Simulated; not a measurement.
# Band structure of Ac₂O₃

Ac₂O₃, trigonal, space group P3̄m1 (No. 164), a = 4.080 Å and c = 6.300 Å. These bands were computed with LDA (a plane-wave cutoff of 590 eV and 6 × 6 × 4 k-points). Dots are the computed points. Zero is the top of the valence band.

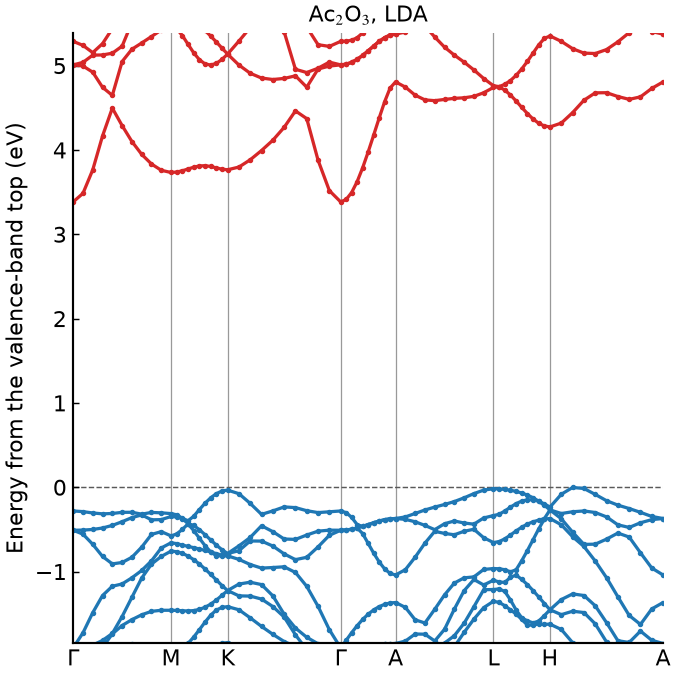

**Where on the path is the highest filled state?** Between H and A (about 20 % of the way from H).

**Where does the lowest empty state lie?** At Γ.

**Is the gap on this path direct, and how large is it?** Indirect, 3.39 eV; the smallest vertical gap is 3.67 eV.

Gaps from LDA tend to fall short of measured ones, often by a third or more.

Measured cost: 7.2 s on 8 threads of AMD EPYC 7B13 (Zen 3), shared host (SCF and bands, LDA, Ac2O3, 5 atoms, k-mesh 6×6×4, cutoff 590 eV).
